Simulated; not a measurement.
## BaBi3 (Pm-3m): converging λ and the resistivity

Wanted: the sensitivity of the electron–phonon results for BaBi3 (Pm-3m) to each numerical setting, wrong inputs included.

Main program and level: unnamed code; DFT PBEsol, scalar-relativistic, plane waves, PAW.

### Step 1. Starting point

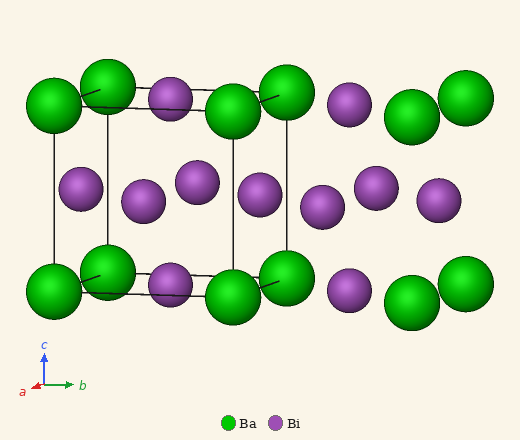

Start, viewed slightly off an axis; barium green, bismuth purple. 1×2×1 cells are drawn. Some periodic images of atoms are drawn too.

Coordinates:

```cif
data_structure
_symmetry_space_group_name_H-M 'P 1'
_symmetry_Int_Tables_number 1
_cell_length_a 5.1524
_cell_length_b 5.1524
_cell_length_c 5.1524
_cell_angle_alpha 90.000
_cell_angle_beta 90.000
_cell_angle_gamma 90.000
_cell_volume 136.78
loop_
_atom_site_label
_atom_site_type_symbol
_atom_site_fract_x
_atom_site_fract_y
_atom_site_fract_z
_atom_site_occupancy
Ba1 Ba 0.00000 0.00000 0.00000 1
Bi2 Bi 0.00000 0.50000 0.50000 1
Bi3 Bi 0.50000 0.00000 0.50000 1
Bi4 Bi 0.50000 0.50000 0.00000 1
```

### Step 2. Relaxing cell and atoms

The structure is brought to rest under this functional.

File input.yaml:

```yaml
crystal:
  lattice:
    - [5.15243152, 0.0, 0.0]
    - [0.0, 5.15243152, 0.0]
    - [0.0, 0.0, 5.15243152]
  atoms:
    - { symbol: Ba, position: [0.0, 0.0, 0.0] }
    - { symbol: Bi, position: [0.0, 0.5, 0.5] }
    - { symbol: Bi, position: [0.5, 0.0, 0.5] }
    - { symbol: Bi, position: [0.5, 0.5, 0.0] }
kpoints:
  mp_grid: { grid: [6, 6, 6] }
hamiltonian:
  xc: pbesol
scf:
  occupations: { method: gaussian, width: 0.1 }
output:
  forces: true
  stress: true
  eigenvalues: true
relax:
  adjacent_minimum: "off"
  f_tol: 0.005
  max_steps: 80
  cell: { stress_tol: 0.05 }
```

On the command line:

```
$ dft run input.yaml --threads 8 --pin off --max-ram 16384MiB --backend cpu --events-out ev --progress --plain --runs-dir out
```

Numbers of over 12 decimals in the logs are rounded to 6 here.

Output:

```text
[the first part of the log is left out]
  E_aug_tail   = -0.001375  (compensation charges beyond the density's cutoff)
  E_ewald      = -4998.694515
  E_core_change = 0.420690  (= ΣΔE_core)
  E_smearing   = -0.009409  (= −TS)
  E_closure    = -0.000000  (closes the sum)
  Σ components = -42590.805457   (vs F -42590.805457, Δ=0.00e0)
--- Forces (eV/Å), atoms counted from 1 ---
  atom   1  Ba     0.00000000     0.00000000     0.00000000
  atom   2  Bi    -0.00000000    -0.00000000     0.00000000
  atom   3  Bi    -0.00000000     0.00000000    -0.00000000
  atom   4  Bi    -0.00000000     0.00000000     0.00000000
  max |Σ_I F_I| component: 9.15e-29 eV/Å
--- Stress (GPa, compression-positive) ---
       -0.029521      -0.000000       0.000000
        0.000000      -0.029521      -0.000000
        0.000000      -0.000000      -0.029521
  P = ⅓ Tr σ = -0.0295 GPa (-0.295 kbar)
--- Band table (eV; the first three rows and the last of 20) ---
  k-point 0: bands = ["-16.3460", "-11.4544", "-11.4544", "-11.4544", "-11.4509", "-11.3531", "-11.3531", "-11.3437", "-11.3437", "-11.3324", "-11.3324", "-11.3324", "-11.2673", "-11.2673", "-11.2673", "-11.2444", "-1.7003", "-1.7003", "-1.7003", "-1.2212", "1.7399", "1.7399", "8.1830", "8.1830", "8.1830", "11.4928", "11.4928", "11.4928", "13.0285", "13.0285", "13.5983", "13.7681", "13.7681"]
  k-point 1: bands = ["-16.3443", "-11.4531", "-11.4453", "-11.4426", "-11.4426", "-11.3564", "-11.3501", "-11.3457", "-11.3402", "-11.3337", "-11.3332", "-11.3332", "-11.2799", "-11.2799", "-11.2673", "-11.2502", "-1.9454", "-1.6879", "-1.6879", "-0.8718", "1.5439", "1.7668", "8.2233", "8.2233", "8.3927", "10.5918", "11.0757", "11.0757", "12.9615", "13.7087", "13.8201", "13.9529", "13.9529"]
  k-point 2: bands = ["-16.3410", "-11.4504", "-11.4312", "-11.4102", "-11.4102", "-11.3693", "-11.3478", "-11.3462", "-11.3364", "-11.3364", "-11.3363", "-11.3260", "-11.3123", "-11.3123", "-11.2672", "-11.2652", "-2.2045", "-1.6630", "-1.6630", "-0.2844", "1.0341", "1.8224", "8.2880", "8.2880", "9.0274", "9.6876", "10.6303", "10.6303", "11.7240", "13.2453", "13.2453", "13.9366", "14.0769"]
  k-point 19: bands = ["-16.3353", "-11.4167", "-11.4167", "-11.4167", "-11.3871", "-11.3871", "-11.3871", "-11.3678", "-11.3477", "-11.3477", "-11.3477", "-11.3167", "-11.3167", "-11.2599", "-11.2599", "-11.2599", "-1.8158", "-1.8158", "-1.8158", "0.6873", "0.6873", "0.6873", "6.3075", "8.2769", "8.2769", "8.2769", "14.0598", "14.3055", "14.3055", "14.3055", "14.6506", "14.6506", "15.0986"]
--- Relaxed structure (3 steps of the walk, 3 accepted, 1 SCFs on fresh bases) ---
  F+E_penalty+E_count = -42590.80545682 eV   max|allowed force component| = 6.350e-29 eV/Å   (the final SCF, on the basis selected at the relaxed cell)
  cell:  # Å, volume = 129.1697 Å³
    - [5.054989, 0, 0]
    - [0, 5.054989, 0.0]
    - [0.0, 0.0, 5.054989]
  atoms:
    - { symbol: Ba, position: [0, 0, 0] }
    - { symbol: Bi, position: [0, 0.500000, 0.500000] }
    - { symbol: Bi, position: [0.500000, 0, 0.500000] }
    - { symbol: Bi, position: [0.500000, 0.500000, 0] }
```

The job ended after 3.8 s (8 threads of Arm Neoverse V1, shared host; peak memory 0.51 GiB).

The steps of the relaxation:

| step | energy less that of the first step (eV) | largest force component (eV/Å) | pressure (GPa) | volume (Å³) |
| --- | --- | --- | --- | --- |
| 1 | 0.0000 | 0.0000 | -2.31 | 136.78 |
| 2 | -0.0587 | 0.0000 | 0.31 | 128.23 |
| 3 | -0.0594 | 0.0000 | -0.03 | 129.17 |
| 4 | -0.0584 | 0.0000 | -0.03 | 129.17 |

The log counts 1 steps on a newly chosen plane-wave basis, not all of them marked here; energy and pressure can jump at such steps.

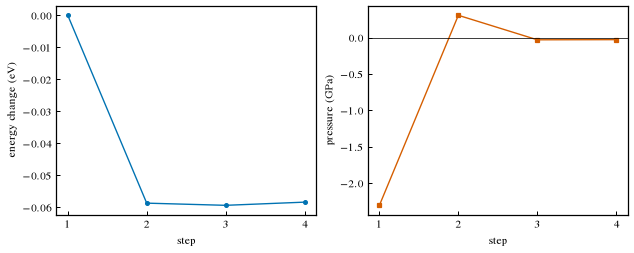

Energy and pressure along the relaxation.

| conventional cell, symmetrised | before | after | change |
| --- | --- | --- | --- |
| a (Å) | 5.152 | 5.055 | -1.9 % |
| b (Å) | 5.152 | 5.055 | -1.9 % |
| c (Å) | 5.152 | 5.055 | -1.9 % |
| volume (Å³/atom) | 34.20 | 32.29 | -5.6 % |

This step gave:

| Property | Result |
| --- | --- |
| pressure | -0.02952 GPa |
| volume per atom | 32.29 Å³ |
| metallic on mesh | yes |
| gap on the k-mesh | 0 eV |

The largest force is now zero by symmetry and the largest stress component 0.030 GPa, small enough for phonons.

### Step 3. Electron–phonon run: k mesh 4×4×4

With the meshes rounded to whole divisions, this variant falls on the middle rung's own settings.

File input.yaml:

```yaml
crystal:
  lattice:
    - [5.0549891702, 0.0, 0.0]
    - [0.0, 5.0549891702, 0.0]
    - [0.0, 0.0, 5.0549891702]
  atoms:
    - { symbol: Ba, position: [0.0, 0.0, 0.0] }
    - { symbol: Bi, position: [0.0, 0.5, 0.5] }
    - { symbol: Bi, position: [0.5, 0.0, 0.5] }
    - { symbol: Bi, position: [0.5, 0.5, 0.0] }
kpoints:
  mp_grid: { grid: [4, 4, 4] }
hamiltonian:
  xc: pbesol
scf:
  occupations: { method: methfessel_paxton, width: 0.2 }
output:
  eigenvalues: true
phonons:
  method: dfpt
  qmesh: [2, 2, 2]
  temperatures: { t_max: 1000, t_step: 50 }
  qpath:
    path:
      - [[0.0, 0.0, 0.0], [0.0, 0.5, 0.0], [0.5, 0.5, 0.0], [0.0, 0.0, 0.0], [0.5, 0.5, 0.5], [0.0, 0.5, 0.0]]
      - [[0.5, 0.5, 0.5], [0.5, 0.5, 0.0]]
    npoints: 10
  electrical_resistivity:
    mesh: [8, 8, 8]
    temperatures: [20.0, 50.0, 80.0, 100.0, 150.0, 200.0, 273.0, 300.0, 400.0, 500.0, 600.0, 800.0]
  superconductivity: { mesh: [8, 8, 8], eliashberg_equations: false }
  electron_occupations: "off"
```

Output:

```text
[...]
Crystal: 4 atoms, lattice volume = 129.170 Å³
Basis set: ecut = 420 eV, 2517 PW (Γ), exchange–correlation on 72×72×72 points (8 copies of the dense FFT grid, shifted against one another)
Bands: 33, of which v1, the nominal top of the filled ones, is band 28 counted from 1 (27 counted from 0)
Symmetry: 48 space group operations
k-points: 10 of 64
[...]
SCF iter   1: F=—  HF=-42590.912306 eV  |F-HF|=—  |Δ(HF+E_count)|=         —  Δρ=2.14e-3  dr2=1.02e-2  ethr=1.77e-3  ⟨swp⟩=8.2  Hψ=1580  notcnv=0
[...]
SCF iter   8: F=-42590.907939 eV  HF=-42590.907939 eV  |F-HF|=2.18e-11  |Δ(HF+E_count)|=  1.82e-10  S|Δr|=    0.00e0  Δρ=6.95e-8  dr2=8.65e-12  ethr=1.00e-12  ⟨swp⟩=10.2  Hψ=2072  notcnv=0
SCF 1 converged in 8 iterations: F = -42590.907939 eV  dr2 = 8.65e-12
[...]
phonons: the bands overlap, so this run is a metal and interpolates without the dipole-dipole term. If the crystal is really an insulator or semiconductor, its LO-TO splitting is missing
NSCF: frozen V_eff on 10 k-points
[...]
DFPT response loops at q = (0, 0, 0) (fractional): preconditioner auto → Kerker (q_TF=auto, 2.366 Å⁻¹) (partly filled bands, converged f_vac=0.000); β = 1.00, the filter's whole step (`scf.mixing.beta` (0.50) is not read by the response loops under this deck's `scf.mixing.preconditioner`; to damp them name `kerker` or `kerker_dos`, under which they read `scf.mixing.beta`, and type it under 1.00, their step now; both keys bind the ground state too); Broyden in place of MSR1
[...]
SCF iter   1: F=—  HF=-42590.912306 eV  |F-HF|=—  |Δ(HF+E_count)|=         —  Δρ=2.14e-3  dr2=1.02e-2  ethr=1.77e-3  ⟨swp⟩=8.2  Hψ=1580  notcnv=0
[...]
SCF iter   8: F=-42590.907939 eV  HF=-42590.907939 eV  |F-HF|=1.46e-11  |Δ(HF+E_count)|=  2.11e-10  S|Δr|=    0.00e0  Δρ=6.93e-8  dr2=8.54e-12  ethr=1.00e-12  ⟨swp⟩=4.0  Hψ=1058  notcnv=0
SCF 2 converged in 8 iterations: F = -42590.907939 eV  dr2 = 8.54e-12
[...]
SCF converged after 8 iterations
Stability not checked: this state was not tested for a lower state beside it, because cold or Methfessel-Paxton smearing, or corrected tetrahedra, fill the levels in a way that the test cannot read (fill_not_monotonic; see scf.lower_state_search)
Free energy (F): -42590.907939 eV
[...]
Internal energy: -42590.902808 eV  (E = F + TS)
E sigma→0 (E₀):  -42590.906656 eV
Entropy (-TS):   -0.005131 eV (-1.283 meV/atom)
Fermi energy:    11.244955 eV
[...]
--- Band table (eV; the first three rows and the last of 10) ---
  k-point 0: bands = [... 24 lower, 8.1818, 11.5010, 11.5010, 11.5010, 13.0376, 13.0376, 13.5934, 13.7746, ... 1 higher]
  k-point 1: bands = [... 24 lower, 8.6599, 10.0879, 10.8187, 10.8187, 12.4196, 13.5873, 13.5873, 13.7856, ... 1 higher]
  k-point 2: bands = [... 24 lower, 9.3699, 9.7288, 10.5188, 10.5188, 10.7272, 12.9071, 12.9071, 14.0106, ... 1 higher]
  k-point 9: bands = [... 24 lower, 8.2835, 8.2835, 14.0682, 14.3155, 14.3155, 14.3155, 14.6435, 14.6435, ... 1 higher]
--- Phonons (Γ-DFPT): 3 representative perturbations + reference (Σ response iterations 12) ---
  ASR residual: 9.056e-5 → 0.000e0 eV/Å²; symmetrization residual: 1.470e-7 eV/Å²
  ASR residual per site (eV/Å²): 2.76e-5 9.06e-5 9.06e-5 9.06e-5
  Γ frequencies (cm⁻¹): 0.00 0.00 0.00 40.08 40.08 40.08 71.67 71.67 71.67 111.75 111.75 111.75
--- Phonons (arbitrary-q DFPT): 4 irreducible q on the 2×2×2 mesh ---
  q = [0.0000, 0.0000, 0.0000] (star 1, of the zone-centre solve; hermiticity 6.08e-8, symmetrization 9.06e-12): -0.00 0.00 0.00 40.08 40.08 40.08 71.67 71.67 71.67 111.75 111.75 111.75
  q = [0.0000, 0.0000, -0.5000] (star 3, 7 solved perturbations in 171 linear systems a pass and spin channel, the states on 27 of 64 k-point pairs; hermiticity 6.44e-8, symmetrization 3.46e-12): 32.78 32.78 39.24 50.62 50.62 66.16 66.16 72.67 73.16 84.55 105.97 105.97
[...]
sum rule: each row above includes the acoustic sum rule's correction from the zone centre's row sums; it moved no ω² by more than (0.34 cm⁻¹)²
  mesh force constants: q→R imaginary residual 2.06e-17; ASR residual 9.056e-5 → 0.000e0 eV/Å²; symmetrization residual 5.329e-15 eV/Å²
  interpolated dispersion: 62 rows × 12 modes
  density of states and harmonic sums: on the 12×12×12 q-mesh, interpolated from the force constants of a 2×2×2 supercell (no non-analytic term)
  largest difference from the sums on the solved wave vectors: F 1.07e-1 eV, S 1.40e-4 and C_V 3.22e-5 eV/K
  zero-point energy: 0.048102 eV/cell   skipped modes (ω ≤ 0): 3   left out of the sums: 1.45e-4 of the cell's modes: C_V's classical limit lies that fraction below 3 k_B per atom; for a crystal, a wire or a layer, F and S can be off by more, and a phonons.interpolated_qmesh denser along its periods is the remedy for the sampling
--- Electrical resistivity: potentials and phonons of a 2×2×2 supercell ---
  scattering by harmonic phonons alone, with no dipole-dipole term; scattering by other electrons, impurities, surfaces and spin disorder is left out, and so is spin–orbit coupling
  the resistivity is that of a variational response, whose dependence on the energy is improved iteratively
  at the Fermi level of each mesh (of a tensor a third of its trace):
           mesh   spin    states/(eV spin)  plasma energy (eV)         λ      λ_tr    ħω_log (meV)
          8×8×8                     1.0466              6.0721    1.1502    1.2239           4.001
          4×4×4                     0.9312              5.0313    1.0082    1.0851           4.189
  resistivity on the deck's mesh, µΩ·cm:
     T (K)       trace/3  mesh converged            xx            yy            zz    lowest order   relaxation time
     20.00      1.2969e0              no      1.2969e0      1.2969e0      1.2969e0        1.5529e0          1.1920e0
     50.00      5.4759e0              no      5.4759e0      5.4759e0      5.4759e0        5.9036e0          5.0181e0
     80.00      9.5554e0              no      9.5554e0      9.5554e0      9.5554e0        1.0181e1          8.7761e0
    100.00      1.2206e1              no      1.2206e1      1.2206e1      1.2206e1        1.2978e1          1.1219e1
    150.00      1.8744e1              no      1.8744e1      1.8744e1      1.8744e1        1.9900e1          1.7242e1
    200.00      2.5249e1              no      2.5249e1      2.5249e1      2.5249e1        2.6800e1          2.3236e1
    273.00      3.4771e1              no      3.4771e1      3.4771e1      3.4771e1        3.6912e1          3.2011e1
    300.00      3.8305e1              no      3.8305e1      3.8305e1      3.8305e1        4.0669e1          3.5270e1
    400.00      5.1459e1              no      5.1459e1      5.1459e1      5.1459e1        5.4650e1          4.7399e1
    500.00      6.4694e1              no      6.4694e1      6.4694e1      6.4694e1        6.8714e1          5.9609e1
    600.00      7.7994e1              no      7.7994e1      7.7994e1      7.7994e1        8.2842e1          7.1880e1
    800.00      1.0478e2              no      1.0478e2      1.0478e2      1.0478e2        1.1131e2          9.6631e1
  mean free path at 20 K (of a tensor a third of its trace): 130 nm by what each carries, 103 by the Fermi surface alone
  Hall coefficient in a weak field at 20 K (a third of the trace): 2.531e-10 m³/C (how far it moves between the two finest meshes is not known); by each state's relaxation time: 2.491e-10 m³/C; by a constant relaxation time: 1.496e-10 m³/C
[...]
the resistivity times a path that all electrons share, by the Fermi surface of the deck's mesh alone (a third of the trace): 1.340e-15 Ω·m²
  not converged in the mesh (λ; λ_tr; the resistivity at 20 K by 25.23 %; the resistivity at 50 K by 27.87 %; the resistivity at 80 K by 30.70 %; the resistivity at 100 K by 32.17 %; the resistivity at 150 K by 34.53 %; the resistivity at 200 K by 35.74 %; the resistivity at 273 K by 36.49 %; the resistivity at 300 K by 36.60 %; the resistivity at 400 K by 36.58 %; the resistivity at 500 K by 36.20 %; the resistivity [...]
  vibrations of 8 cells: unjudged by the run; compare a larger repeat
  the changes of the potential over all sites missed a rigid shift's by 0.00 % (the site terms' by 0.04 %)
  between the force constants' wavevectors the phonons are obtained by Fourier interpolation alone: phonons.electron_occupations is off
--- Superconductivity: potentials and phonons of a 2×2×2 supercell ---
  pairing by harmonic phonons, in the closed forms alone; spin fluctuations are left out, and so is spin–orbit coupling
           mesh         λ    ħω_log (meV)  μ* declared at (meV)
          8×8×8    1.1502           4.001                5.773
          4×4×4    1.0082           4.189                6.017
  λ by the species' shares of the modes' patterns: Ba 0.1282, Bi 1.0220
  transition temperature on the deck's mesh (K), isotropic and anisotropic, restricted to the Fermi surface (FSR) and over the full bandwidth (FBW), and the last with the density of states resolved in a narrower window:
        μ*   McMillan   Allen–Dynes      iso. FSR      iso. FBW    aniso. FSR    aniso. FBW  narrow window
      0.08      4.257         4.699             -             -             -             -              -
      0.10      3.940         4.309             -             -             -             -              -
      0.12      3.627         3.934             -             -             -             -              -
      0.13      3.472         3.752             -             -             -             -              -
      0.14      3.318         3.574             -             -             -             -              -
      0.16      3.014         3.227             -             -             -             -              -
      0.20      2.427         2.574             -             -             -             -              -
  not judged without the Eliashberg equations: between neighbouring meshes, the two finest first, λ moves by 12.35 %
  vibrations of 8 cells: unjudged by the run; compare a larger repeat
[...]
```

Run time: 72 s. Hardware: 8 threads; peak memory 1.4 GiB; 8.4 min of CPU time.

Reading the cycles: dr2 is the Hartree energy of the density residual (eV), the measure of convergence; HF is the Harris–Foulkes estimate of the energy, which meets the free energy F at convergence.

This step gave:

```
zero point energy                                                              : 0.04810 eV/cell
share of imaginary modes in the plain interpolation between solved wavevectors : 0
highest frequency, solved or plainly interpolated                              : 113.4 cm⁻¹
Debye temperature (second moment)                                              : 131 K
resistivity at 300 K                                                           : 38.31 μΩ cm
coupling constant λ                                                            : 1.15
density of states at the Fermi level                                           : 1.047 states/eV a spin and cell
log mean phonon energy ħω_log                                                  : 4.001 meV
transport coupling constant λ_tr                                               : 1.224, 1.224, 1.224 (xx, yy, zz)
Drude plasma energy                                                            : 6.072, 6.072, 6.072 eV (xx, yy, zz)
resistivity times mean free path                                               : 13.4, 13.4, 13.4 × 10⁻¹⁶ Ω m² (xx, yy, zz)
second-moment phonon energy ħω₂                                                : 5.773 meV
```

Solved on the 2×2×2 mesh alone; all other wavevectors are interpolated. Phonon branches along the path, in cm⁻¹:

| point | branch 1 | branch 2 | branch 3 | branch 4 | branch 9 | branch 10 | branch 11 | branch 12 |
| --- | --- | --- | --- | --- | --- | --- | --- | --- |
| Γ | 0 | 0 | 0 | 40 | 72 | 112 | 112 | 112 |
| X | 33 | 33 | 39 | 51 | 73 | 85 | 106 | 106 |
| M | 9 | 46 | 46 | 48 | 69 | 84 | 112 | 112 |
| Γ | 0 | 0 | 0 | 40 | 72 | 112 | 112 | 112 |
| R | 24 | 24 | 37 | 37 | 74 | 113 | 113 | 113 |
| X | 33 | 33 | 39 | 51 | 73 | 85 | 106 | 106 |
| jump to R | 24 | 24 | 37 | 37 | 74 | 113 | 113 | 113 |
| M | 9 | 46 | 46 | 48 | 69 | 84 | 112 | 112 |

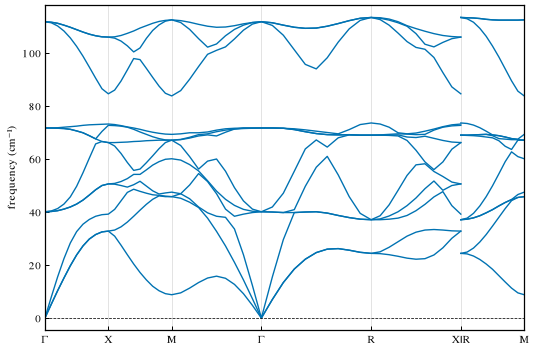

Phonon branches along the path.

The Eliashberg function α²F has structure finer than the step of the table below, so its rows give means over 1 meV, whole bins alone (the curve runs from 0.055 to 14.0 meV). Peaks (meV: height): α²F 2.6: 0.435, 5.0: 0.662, 7.3: 0.304, 8.5: 1.29, 12.0: 0.247, 13.6: 0.485; α²F tr 2.6: 0.471, 5.0: 0.769, 7.3: 0.352, 8.5: 1.24, 12.0: 0.206, 13.6: 0.436.

Eliashberg function α²F against phonon energy; means over each step:

| phonon energy (meV) | α²F | α²F tr |
| --- | --- | --- |
| 1 | 0.0306 | 0.0286 |
| 2 | 0.288 | 0.305 |
| 3 | 0.222 | 0.231 |
| 4 | 0.185 | 0.201 |
| 5 | 0.460 | 0.538 |
| 6 | 0.287 | 0.334 |
| 7 | 0.229 | 0.273 |
| 8 | 0.276 | 0.298 |
| 9 | 0.408 | 0.373 |
| 10 | 1.6e-5 | 1.7e-5 |
| 11 | 0.0117 | 0.0109 |
| 12 | 0.132 | 0.109 |
| 13 | 0.181 | 0.152 |

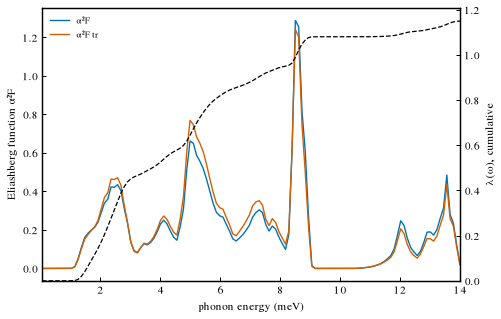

Eliashberg function α²F, plotted against phonon energy. The dashed line is the running λ.

Phonon-limited, linearised Boltzmann equation on a 8x8x8 mesh. The resistivity, along x by temperature:

| temperature (K) | resistivity, along x (μΩ cm) |
| --- | --- |
| 20 | 1.30 |
| 50 | 5.48 |
| 80 | 9.55 |
| 100 | 12.2 |
| 150 | 18.7 |
| 200 | 25.2 |
| 273 | 34.8 |
| 300 | 38.3 |
| 400 | 51.5 |
| 500 | 64.7 |
| 600 | 78.0 |
| 800 | 105 |

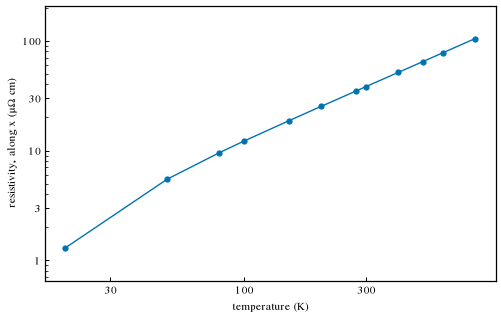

Resistivity, along x, plotted against temperature.

Resistivity, by row:

| T (K) | ρ_xx (μΩ cm) | ρ_yy | ρ_zz | ρ by Ziman's lowest order, mean | ρ by relaxation times, mean | within 2 % of the coarser mesh |
| --- | --- | --- | --- | --- | --- | --- |
| 20 | 1.297 | 1.297 | 1.297 | 1.553 | 1.192 | no |
| 50 | 5.476 | 5.476 | 5.476 | 5.904 | 5.018 | no |
| 80 | 9.555 | 9.555 | 9.555 | 10.18 | 8.776 | no |
| 100 | 12.21 | 12.21 | 12.21 | 12.98 | 11.22 | no |
| 150 | 18.74 | 18.74 | 18.74 | 19.9 | 17.24 | no |
| 200 | 25.25 | 25.25 | 25.25 | 26.8 | 23.24 | no |
| 273 | 34.77 | 34.77 | 34.77 | 36.91 | 32.01 | no |
| 300 | 38.31 | 38.31 | 38.31 | 40.67 | 35.27 | no |
| 400 | 51.46 | 51.46 | 51.46 | 54.65 | 47.4 | no |
| 500 | 64.69 | 64.69 | 64.69 | 68.71 | 59.61 | no |
| 600 | 77.99 | 77.99 | 77.99 | 82.84 | 71.88 | no |
| 800 | 104.8 | 104.8 | 104.8 | 111.3 | 96.63 | no |

(Part 1 of 7 ends here.)

[Logs are printed without paths, hosts, clocks, repeated set-up lines and the standing remarks that a program may print on its own settings, such as how far it seeks lower states.]

[Hosts, paths, dates, database ids (printed as entryN), source tags and the programs' standing remarks are cut or masked in the printed files.]
